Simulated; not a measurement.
# SrEuTiNbO6 (F-43m): melt, quench and glass, part 3 of 4

What does a liquid and a glass of the formula of SrEuTiNbO6 (F-43m) look like? Random packing, a short run at 3794 K, a quench and a relaxation.

DFT PBE, scalar-relativistic, plane waves, PAW. The steps go on from the part before.

### 15 More of the same log: the quenched cell relaxed, volume free

Output, continued (excerpt; [...] marks lines left out):

```text
SCF iter   4: F=—  HF=-22778.204661 eV  |F-HF|=—  |Δ(HF+E_count)|=   7.29e-1  Δρ=4.75e-2 (↑4.75e-2 ↓2.59e-2)  dr2=2.48e0  dr2_m=1.57e0  M=6.000 μB ∫|m|=7.920 μB  β_m=0.29  ethr=3.04e-3  ⟨swp⟩=3.0  Hψ=203  notcnv=0  defer=11
[...]
relax step  13: F+E_penalty+E_count = -22779.81326261 eV  Δ(F+E_penalty+E_count) = +9.066e-3 eV  max|allowed force component| = 4.298e-1 eV/Å  Δτ_max = 0.0681 Å  P = -0.334 GPa  Ω = 158.242 Å³  energy of the carried Pulay correction = -5.391e-2 eV  fix = [alpha, beta, gamma, b/a, c/a]  [...]
```

### 16 The log goes on: the quenched cell relaxed, volume free

The log, continued:

```text
relax step  14: F+E_penalty+E_count = -22779.83001642 eV  Δ(F+E_penalty+E_count) = -7.688e-3 eV  max|allowed force component| = 8.595e-2 eV/Å  Δτ_max = 0.0237 Å  P = +0.201 GPa  Ω = 157.203 Å³  energy of the carried Pulay correction = -5.134e-2 eV  fix = [alpha, beta, gamma, b/a, c/a]  reactions: b/a +0.208, c/a +1.278 GPa; alpha +1.175, beta -1.345, gamma -4.657 GPa/rad  (19 SCF iters, accepted)
relax step  15: F+E_penalty+E_count = -22779.83009687 eV  Δ(F+E_penalty+E_count) = -8.045e-5 eV  max|allowed force component| = 2.359e-2 eV/Å  Δτ_max = 0.0051 Å  P = -0.071 GPa  Ω = 157.488 Å³  energy of the carried Pulay correction = -5.204e-2 eV  fix = [alpha, beta, gamma, b/a, c/a]  reactions: b/a +0.235, c/a +1.300 GPa; alpha +1.154, beta -1.416, gamma -4.723 GPa/rad  (10 SCF iters, dr2 threshold 4.62e-7 eV, accepted)
relax step  16: F+E_penalty+E_count = -22779.94213682 eV  Δ(F+E_penalty+E_count) = -1.120e-1 eV  max|allowed force component| = 1.945e-2 eV/Å  Δτ_max = 0.0000 Å  P = +1.062 GPa  Ω = 157.488 Å³  fix = [alpha, beta, gamma, b/a, c/a]  reactions: b/a +0.229, c/a +1.305 GPa; alpha +1.161, beta -1.406, gamma -4.714 GPa/rad  stress off target by 1.06e0 GPa on what of the cell is left free  SCF on the basis re-selected at this cell (its energy is not comparable with the rows above)  (12 SCF iters)
relax step  17: F+E_penalty+E_count = -22779.94390856 eV  Δ(F+E_penalty+E_count) = -1.772e-3 eV  max|allowed force component| = 6.918e-2 eV/Å  Δτ_max = 0.0184 Å  P = +0.117 GPa  Ω = 159.526 Å³  energy of the carried Pulay correction = -6.175e-3 eV  fix = [alpha, beta, gamma, b/a, c/a]  reactions: b/a -0.031, c/a +1.415 GPa; alpha +1.089, beta -1.397, gamma -4.762 GPa/rad  (11 SCF iters, dr2 threshold 1.00e-6 eV, accepted)
relax step  18: F+E_penalty+E_count = -22779.94293046 eV  Δ(F+E_penalty+E_count) = +9.781e-4 eV  max|allowed force component| = 5.724e-2 eV/Å  Δτ_max = 0.0108 Å  P = +0.000 GPa  Ω = 160.223 Å³  energy of the carried Pulay correction = -8.443e-3 eV  fix = [alpha, beta, gamma, b/a, c/a]  reactions: b/a -0.030, c/a +1.385 GPa; alpha +1.051, beta -1.425, gamma -4.787 GPa/rad  (12 SCF iters, dr2 threshold 2.99e-7 eV, accepted)
relax step  19: F+E_penalty+E_count = -22779.94231561 eV  Δ(F+E_penalty+E_count) = +6.149e-4 eV  max|allowed force component| = 7.766e-2 eV/Å  Δτ_max = 0.0144 Å  P = +0.056 GPa  Ω = 160.427 Å³  energy of the carried Pulay correction = -9.121e-3 eV  fix = [alpha, beta, gamma, b/a, c/a]  reactions: b/a -0.137, c/a +1.396 GPa; alpha +1.028, beta -1.388, gamma -4.816 GPa/rad  (12 SCF iters, dr2 threshold 2.05e-7 eV, accepted)
relax step  20: F+E_penalty+E_count = -22779.94254075 eV  Δ(F+E_penalty+E_count) = -2.251e-4 eV  max|allowed force component| = 1.106e-2 eV/Å  Δτ_max = 0.0059 Å  P = -0.021 GPa  Ω = 160.478 Å³  energy of the carried Pulay correction = -9.292e-3 eV  fix = [alpha, beta, gamma, b/a, c/a]  reactions: b/a -0.109, c/a +1.368 GPa; alpha +1.055, beta -1.380, gamma -4.830 GPa/rad  (9 SCF iters, dr2 threshold 3.77e-7 eV, accepted)
iter 1 solved again at ethr=2.05e-6 eV; its pass at ethr=3.10e-3 eV (dr2=1.80e-3 eV) is discarded
SCF iter   1: F=—  HF=-22779.949753 eV  |F-HF|=—  |Δ(HF+E_count)|=         —  Δρ=9.96e-5 (↑9.96e-5 ↓9.85e-5)  dr2=6.33e-6  dr2_m=2.03e-7  M=6.000 μB ∫|m|=7.452 μB  β_m=0.30  ethr=2.05e-6  ⟨swp⟩=4.0  Hψ=834  notcnv=0
eigensolver tolerance schedule: the retry pair's looser diagonalisation over-reported the residual by 283.46 of it (diagonalisation noise at 0.23 of the residual, at the tolerance the schedule requests for it); recorded, not acted on — ethr = c·dr2/N_el stays at c = 1.0e-1
preconditioner: auto → Resta (q_TF=auto, 2.468 Å⁻¹)  ε∞=5.2  [insulator: Δε(μ)=0.211 eV  Ē_g=11.747 eV  σ=0.050 eV  W_gap=1.00  n_scr=32 (ndim 8)  ℏωp=24.2 eV  f_vac=0.048  D(μ)=0.27/eV (n_scr^D=0)  ε∞_Penn≈5.2]
spin=Collinear: Resta preconditioning applied to the charge; magnetization (m = ρ↑ − ρ↓) channel mixes plain (no charge-response kernel on spin).
SCF iter   2: F=—  HF=-22779.950070 eV  |F-HF|=—  |Δ(HF+E_count)|=   3.17e-4  Δρ=6.82e-5 (↑6.82e-5 ↓6.69e-5)  dr2=2.67e-6  dr2_m=9.80e-8  M=6.000 μB ∫|m|=7.451 μB  β_m=0.40  ethr=7.20e-9  ⟨swp⟩=3.0  Hψ=184  notcnv=0
SCF iter   3: F=—  HF=-22779.950246 eV  |F-HF|=—  |Δ(HF+E_count)|=   1.76e-4  Δρ=1.48e-4 (↑1.48e-4 ↓4.17e-5)  dr2=3.81e-5  dr2_m=7.46e-6  M=6.000 μB ∫|m|=7.454 μB  β_m=0.30  ethr=3.04e-9  ⟨swp⟩=3.0  Hψ=208  notcnv=0  recentre
SCF iter   4: F=—  HF=-22779.950317 eV  |F-HF|=—  |Δ(HF+E_count)|=   7.17e-5  Δρ=3.50e-5 (↑3.50e-5 ↓2.42e-5)  dr2=1.43e-6  dr2_m=2.44e-7  M=6.000 μB ∫|m|=7.451 μB  β_m=0.29  ethr=3.04e-9  ⟨swp⟩=2.0  Hψ=153  notcnv=0
SCF iter   5: F=—  HF=-22779.950351 eV  |F-HF|=—  |Δ(HF+E_count)|=   3.41e-5  Δρ=5.84e-6 (↑5.84e-6 ↓4.20e-6)  dr2=6.55e-8  dr2_m=8.58e-9  M=6.000 μB ∫|m|=7.452 μB  β_m=0.41  ethr=1.63e-9  ⟨swp⟩=2.5  Hψ=172  notcnv=0
SCF iter   6: F=—  HF=-22779.950351 eV  |F-HF|=—  |Δ(HF+E_count)|=   3.88e-7  Δρ=8.05e-6 (↑8.05e-6 ↓1.24e-6)  dr2=1.17e-7  dr2_m=2.41e-8  M=6.000 μB ∫|m|=7.451 μB  β_m=0.41  ethr=7.45e-11  ⟨swp⟩=2.0  Hψ=170  notcnv=0
SCF iter   7: F=—  HF=-22779.950351 eV  |F-HF|=—  |Δ(HF+E_count)|=   4.60e-9  Δρ=3.52e-6 (↑3.52e-6 ↓4.93e-7)  dr2=2.64e-8  dr2_m=4.35e-9  M=6.000 μB ∫|m|=7.452 μB  β_m=0.50  ethr=7.45e-11  ⟨swp⟩=1.0  Hψ=116  notcnv=0
SCF iter   8: F=-22779.950351 eV  HF=-22779.950351 eV  |F-HF|=2.82e-9  |Δ(HF+E_count)|=   1.03e-9  Δρ=1.49e-6 (↑1.49e-6 ↓1.97e-7)  dr2=3.47e-9  dr2_m=8.83e-10  M=6.000 μB ∫|m|=7.452 μB  ethr=4.09e-12  ⟨swp⟩=5.0  Hψ=466  notcnv=0
SCF 21 converged in 8 iterations: F = -22779.950351 eV  dr2 = 3.47e-9
relax step  21: F+E_penalty+E_count = -22779.95035102 eV  Δ(F+E_penalty+E_count) = -7.810e-3 eV  max|allowed force component| = 1.168e-2 eV/Å  Δτ_max = 0.0000 Å  P = -0.007 GPa  Ω = 160.478 Å³  fix = [alpha, beta, gamma, b/a, c/a]  reactions: b/a -0.108, c/a +1.366 GPa; alpha +1.054, beta -1.380, gamma -4.829 GPa/rad  stress off target by 6.97e-3 GPa on what of the cell is left free  SCF on the basis re-selected at this cell (its energy is not comparable with the rows above)  (8 SCF iters)
basis re-selected at this cell: Δ(F+E_penalty+E_count) = -7.810e-3 eV, ΔP = +0.014 GPa vs the last step (what re-selecting the basis moved, of the pressure what is left beyond the Pulay correction that the steps carried, after the strain that the cell walked since its last selection, with what the two solves' SCF thresholds leave and, on support functions, any second-order correction that the steps lacked; it is no measure of the basis error at this ecutwfc). This SCF's stress stands 6.97e-3 GPa from its target on what of the cell is left free (relax.cell.stress_tol is 3.00e-1 GPa) and its largest allowed force component is 1.17e-2 eV/Å (relax.f_tol is 5.00e-2 eV/Å): within both
SCF converged after 8 iterations
Magnetization: 6.0000 μB (47.0000 up, 41.0000 down)
Absolute magnetization: 7.4550 μB (∫|ρ↑−ρ↓|, with the PAW one-centre terms)
Spin contamination: 0.7078 ħ² per cell (⟨S²⟩ above its minimum at these occupations)
Per-site moments (μB) at R_I (Å): [(6.425895755351294, 0.9797567683104998), (-0.09310680534231852, 0.7445967595901265), (-0.02381849906356221, 0.8154501638007001), (-0.00047609509426196407, 0.7445967595901265), (-0.02988871086059995, 0.7689517703873454), (-0.015136989609967505, 0.7976497348484748), (-0.028458737804367147, 0.7366704192923227), (-0.03734417430175484, 0.7396594376156733), (-0.0037925039315031372, 1.0103828701510356), (0.019085032816787927, 0.7366704192923227)]
Free energy (F): -22779.950351 eV
Harris-Foulkes:  -22779.950351 eV  (|F-HF|=2.82e-9)
Internal energy: -22779.950007 eV  (E = F + TS)
E sigma→0 (E₀):  -22779.950179 eV
Entropy (-TS):   -0.000344 eV (-0.034 meV/atom)
Fermi energy:    9.743004 eV
--- Per-component energies (eV) ---
  E_band       = -535.651754
  E_kinetic    = 2318.411544
  E_local      = -7364.917802  (includes V_loc(G=0)·N_el)
  E_nonlocal   = 1076.233615
  E_hartree    = 2724.530254
  E_xc         = -1070.673784
  E_vxc        = -1269.990322  (∫ρ·V_xc dr)
  E_paw        = -14144.209029  (= ΣΔE_a)
  E_vpaw       = -744.461367  (= ΣTr[D̂ρ^β])
  E_aug_tail   = 0.014686  (compensation charges beyond the density's cutoff)
  E_ewald      = -6319.339491
  E_smearing   = -0.000344  (= −TS)
  E_closure    = 0.000000  (closes the sum)
  Σ components = -22779.950351   (vs F -22779.950351, Δ=0.00e0)
--- Forces (eV/Å), atoms counted from 1 ---
  atom   1  Eu     0.00248729     0.00290968    -0.01000724
  atom   2  Nb    -0.00749899     0.01032461     0.00070044
  atom   3  O      0.01167634     0.00479574    -0.01074535
  atom   4  O      0.00440094    -0.00161030    -0.00278730
  atom   5  O      0.00018649    -0.00962467     0.00959383
  atom   6  O      0.00117416    -0.00301304     0.00786136
  atom   7  O     -0.00082135    -0.00171762    -0.00362000
  atom   8  O     -0.00360713     0.00081534     0.00094935
  atom   9  Sr    -0.00204092     0.00270896    -0.00077278
  atom  10  Ti    -0.00594848    -0.00558192     0.00883382
  max |Σ_I F_I| component: 8.36e-6 eV/Å
--- Stress (GPa, compression-positive) ---
       -1.265412       4.829006       1.380057
        4.829005      -0.114858      -1.054438
        1.380059      -1.054440       1.359355
  P = ⅓ Tr σ = -0.0070 GPa (-0.070 kbar)
--- Band table (eV) ---
  k-point 0 ↑: bands = ["-48.2575", "-46.7454", "-31.4452", "-25.4695", "-24.6608", "-24.6206", "-24.5892", "-23.2788", "-23.0578", "-22.7083", "-10.8691", "-10.6761", "-10.5361", "-9.4445", "-9.2611", "-8.7779", "-8.6736", "-8.4055", "-7.8990", "-7.3552", "-7.0678", "-7.0042", "3.1368", "3.4525", "3.6412", "3.8998", "3.9423", "4.4262", "4.5574", "4.8108", "5.0087", "5.3368", "5.4390", "5.7994", "5.8304", "5.8588", "6.0592", "6.3595", "6.4682", "6.7314", "9.3760", "9.4682", "9.4798", "9.5324", "9.5882", "9.6118", "9.6371", "9.8481", "10.9915", "11.1104", "11.5378", "11.6458", "11.9391", "12.1847", "12.5098", "12.5983", "13.2557", "13.4414"]
  k-point 0 ↓: bands = ["-48.2293", "-46.8849", "-28.4710", "-25.4755", "-24.6379", "-24.5875", "-24.5639", "-23.3759", "-23.1858", "-22.9547", "-10.1819", "-9.7189", "-9.2673", "-9.1968", "-8.8379", "-8.6274", "-7.8150", "-7.6145", "-7.5041", "-7.2893", "-6.8739", "-6.7525", "3.1460", "3.4276", "3.6189", "3.8939", "3.9174", "4.3781", "4.5337", "4.8222", "5.0189", "5.2733", "5.4237", "5.7805", "5.8382", "5.8701", "6.0585", "6.3607", "6.4333", "6.7239", "9.2263", "10.9541", "11.0088", "11.5118", "11.5997", "11.8063", "12.0465", "12.4160", "12.5892", "13.2802", "13.4691", "13.8303", "13.9051", "13.9917", "14.1012", "14.1353", "14.2097", "14.2312"]
--- Relaxed structure (19 steps of the walk, 17 accepted, 2 SCFs on fresh bases) ---
  F+E_penalty+E_count = -22779.95035102 eV   max|allowed force component| = 1.168e-2 eV/Å   (the final SCF, on the basis selected at the relaxed cell)
  cell:  # Å, volume = 160.4778 Å³
    - [5.4342343739855306, -9.273117663231982e-112, 1.5296821176425059e-111]
    - [-9.273117663231982e-112, 5.4342343739855306, -2.1418571584525196e-112]
    - [1.5296821176425059e-111, -2.1418571584525196e-112, 5.4342343739855306]
  atoms:
    - { symbol: Eu, position: [0.4015967125123684, 0.6428835525093666, 0.06632756250181492] }
    - { symbol: Nb, position: [0.4053872825520283, 0.1426611759513608, 0.57629873492999] }
    - { symbol: O, position: [0.585920778993985, 0.971717079789476, 0.31070812787596147] }
    - { symbol: O, position: [0.11290707064134356, 0.06613661832003195, 0.7139047754932204] }
    - { symbol: O, position: [0.34063868534098923, 0.4623859646047385, 0.47020540106923137] }
    - { symbol: O, position: [0.6180091731181863, 0.9170922398593887, 0.8036304218408107] }
    - { symbol: O, position: [0.7964151980483184, 0.4093733149473755, 1.112059727601211] }
    - { symbol: O, position: [0.05124239802416165, 0.8882922641559416, 0.15764055138795843] }
    - { symbol: Sr, position: [0.8947018912777456, 0.6704772737801298, 0.5198779884958914] }
    - { symbol: Ti, position: [0.8111702583908738, 0.08710685318218946, 0.04940084100391062] }
--- Löwdin populations: 10 sites ---
  site symbol       q [e]    m [muB]
     0     Eu     16.4862     6.6369
     1     Nb     11.7395    -0.3850
     2      O      6.7067    -0.0356
     3      O      6.6727    -0.0110
     4      O      6.7018    -0.0405
     5      O      6.7516    -0.0137
     6      O      6.7398    -0.0358
     7      O      6.7127    -0.0500
     8     Sr      8.2481    -0.0483
     9     Ti     10.7103     0.0088
  spilling = 0.006028 (of n_electrons = 88.000000)
--- Occupation matrices: 1 shell (Löwdin-built; ε = 2.00e-2, provisional) ---
  Eu0 f_4F: site group C1 (1)
  Eu0 f_4F up     Tr n = 6.6853  λ = 0.727 0.983 0.992 0.994 0.996 0.996 0.998  [xz2 0.52 A(1.00) | 6× xyz 0.17 A(1.00)]
  Eu0 f_4F dn     Tr n = 0.0580  λ = 0.002 0.005 0.005 0.007 0.009 0.014 0.016  [7× z3 0.14 A(1.00)]
  Tr n, λ and their labels are of the run-group-symmetrised matrices; stabiliser: 1 of 2 elements of G0×{1,Θ} (closed), max defect 8.4e-16 at τ = 4.2e-3
```

Run time: 21 s. Hardware: 8 threads of Arm Neoverse V2, shared host; peak memory 0.47 GiB.

The steps of the relaxation:

| step | energy from step 1 (eV/cell) | largest force component (eV/Å) | pressure (GPa) | volume (Å³) |
| --- | --- | --- | --- | --- |
| 1 | 0.0000 | 1.9289 | 12.23 | 137.85 |
| 2 | -1.2505 | 0.9029 | 0.01 | 155.03 |
| 3 | -1.4326 | 0.5269 | -1.22 | 157.71 |
| 4 | -1.6366 | 0.4305 | 0.66 | 157.28 |
| 5 | -1.7924 | 0.5286 | -0.35 | 158.52 |
| 6 | -1.9165 | 0.3685 | 0.00 | 157.80 |
| 7 | -1.9656 | 0.6075 | -0.21 | 157.58 |
| 8 | -2.0008 | 1.0895 | 0.33 | 156.82 |
| 9 | -2.0849 | 0.3846 | 0.76 | 156.44 |
| 10 | -2.1044 | 0.6761 | 0.58 | 155.70 |
| 11x | -2.0746 | 0.6477 | -0.22 | 158.18 |
| 12 | -2.1531 | 0.1615 | -0.33 | 158.00 |
| 13x | -2.1440 | 0.4298 | -0.33 | 158.24 |
| 14 | -2.1608 | 0.0859 | 0.20 | 157.20 |
| 15 | -2.1609 | 0.0236 | -0.07 | 157.49 |
| 16 | -2.2729 | 0.0194 | 1.06 | 157.49 |
| 17 | -2.2747 | 0.0692 | 0.12 | 159.53 |
| 18 | -2.2737 | 0.0572 | 0.00 | 160.22 |
| 19 | -2.2731 | 0.0777 | 0.06 | 160.43 |
| 20 | -2.2733 | 0.0111 | -0.02 | 160.48 |
| 21 | -2.2811 | 0.0117 | -0.01 | 160.48 |

Step 1 is the start. Steps 16, 21 repeat the geometry before on a plane-wave basis chosen anew for that cell, so the energy can jump there without any move; the table keeps such jumps. 2 steps were tried and not accepted (11, 13; marked x where the table lists them).

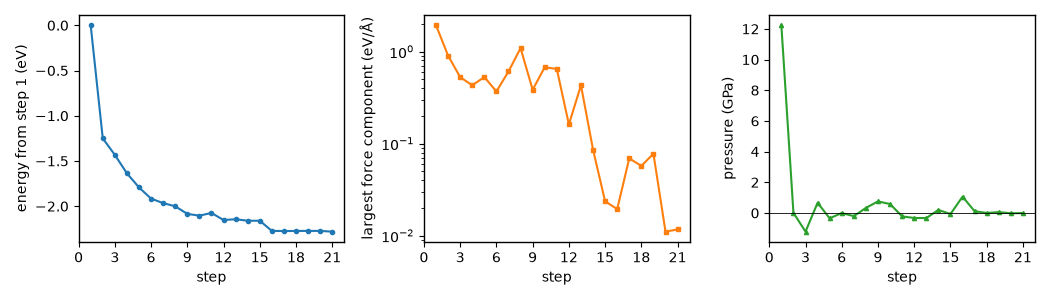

How energy and force, and the pressure, went from step to step.

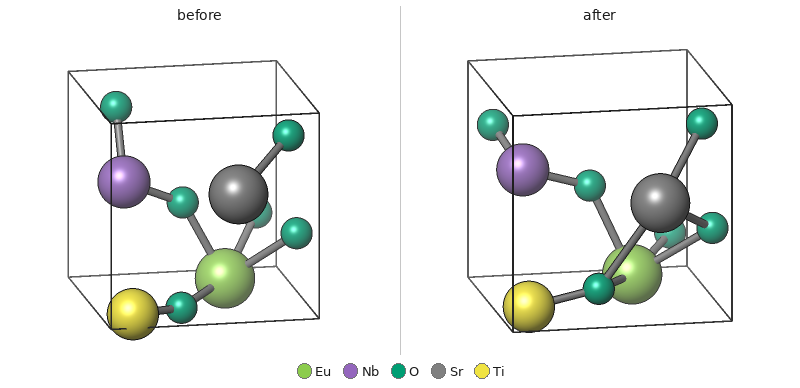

The structure before (left) and after (right), drawn at the same scale. Each atom of the cell is drawn once.

| input's cell | before | after | change |
| --- | --- | --- | --- |
| a (Å) | 5.166 | 5.434 | +5.2 % |
| b (Å) | 5.166 | 5.434 | +5.2 % |
| c (Å) | 5.166 | 5.434 | +5.2 % |
| volume (Å³/atom) | 13.79 | 16.05 | +16.4 % |

The atom that moved most is O4, by 1.02 Å, apart from the change of the cell.

(Part 3 of 4 ends here.)
